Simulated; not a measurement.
# Counting the atoms in a cell of LaGa₆

LaGa₆ in the tetragonal space group P4/nbm, with a = 6.080 Å and c = 7.687 Å. The picture shows the structure after relaxing cell and atoms with r²SCAN.

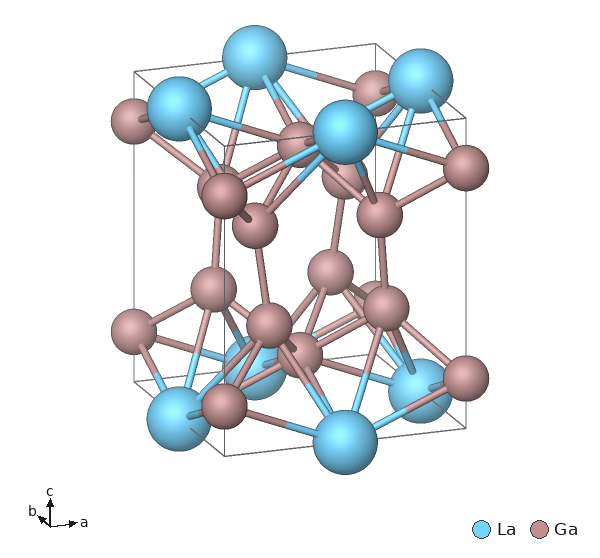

The picture shows more atoms than one cell owns: a corner is shared by eight cells, an edge by four and a face by two. That gives:

| element | place | drawn | share of each | atoms |
| --- | --- | --- | --- | --- |
| La | on an edge | 8 | 1/4 | 2 |
| Ga | on an edge | 8 | 1/4 | 2 |
| Ga | inside | 10 | 1 | 10 |

So the cell holds 2 La and 12 Ga, which is two formula units of LaGa₆.

Its volume is 284.12 Å³ and the atoms in it weigh 1114.49 u, so the density is 1114.49 × 1.6605 / 284.12 = 6.51 g/cm³.

Whether LaGa₆ takes this structure at room conditions isn't tested here.

The run (cell relaxation, r2SCAN, LaGa6, 14 atoms, k-mesh 7×7×5, cutoff 500 eV) took 2.5 min on 4 threads of Intel Xeon Platinum 8488C (Sapphire Rapids), shared host.
